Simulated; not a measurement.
# Cu: thermal expansion from first principles

Copper (Cu), cubic, space group Fm3̄m (No. 225), a = 3.564 Å. Computed with PBEsol phonons from the program in the quasi-harmonic approximation.

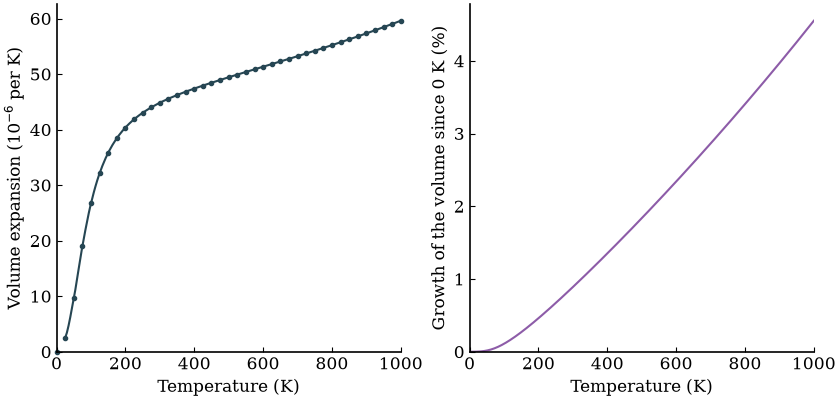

At 300 K the volume grows by 44.8 × 10⁻⁶ per kelvin, which is 14.9 × 10⁻⁶ for a length. From 0 to 1000 K the volume grows by 4.55 % in all. These are quasi-harmonic values: phonons at several volumes, no other anharmonic effects.

Run time: 8.7 min on 8 threads of Arm Neoverse V1, shared host (DFPT phonons, PBEsol, Cu, 1 atom, k-mesh 24×24×24, cutoff 420 eV, q-mesh 6×6×6).
